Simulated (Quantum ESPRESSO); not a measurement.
# Bands of NaH along high-symmetry lines

NaH in the cubic space group Fm3̄m, with a = 4.773 Å. The bands below were calculated in Quantum ESPRESSO with the PBE functional (a plane-wave cutoff of 1034 eV). Dots are the computed points. Zero is the top of the valence band.

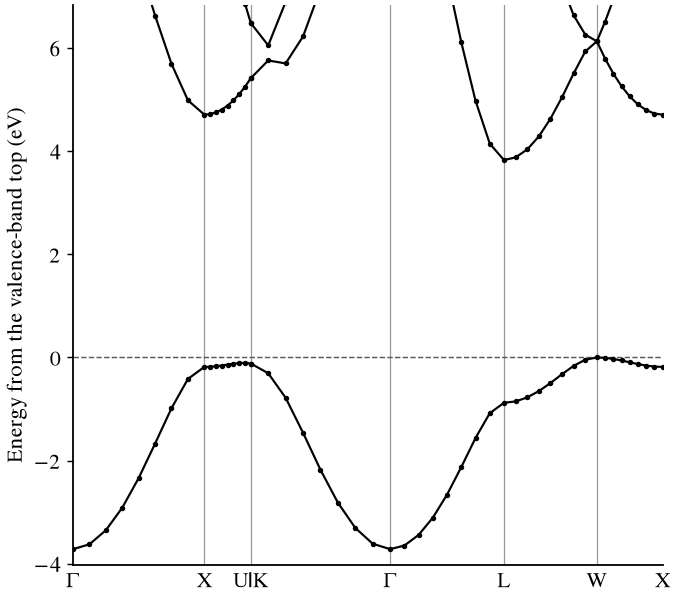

On the lines shown, the highest filled state is at W, the lowest empty one at L. That makes an indirect gap of 3.83 eV. Vertical transitions start at 4.71 eV, at L. The uppermost valence band stands alone and spans 3.7 eV. Gaps from PBE tend to fall short of measured ones, often by a third or more.

| point | highest filled (eV) | lowest empty (eV) | difference (eV) |
| --- | --- | --- | --- |
| Γ | −3.72 | 10.75 | 14.47 |
| X | −0.18 | 4.71 | 4.89 |
| U | −0.12 | 5.42 | 5.53 |
| K | −0.12 | 5.42 | 5.53 |
| L | −0.88 | 3.83 | 4.71 |
| W | 0.00 | 6.13 | 6.13 |

Some of these levels lie outside the frame of the plot.

Wall times in the study that this comes from, which may hold more runs than are used here (Quantum ESPRESSO's pw.x, PBE, NaH, 2 atoms, cutoff 76 Ry), all on 4 MPI ranks of Arm Neoverse V1, shared host:

| run | k-mesh | wall time |
| --- | --- | --- |
| SCF | 8×8×8 | 3.1 s |
| bands at fixed density | – | 2 s |

Each time is that of one step. Some steps read the files of earlier runs, which need not all be listed here.

[This study's Quantum ESPRESSO runs used version 7.5.]
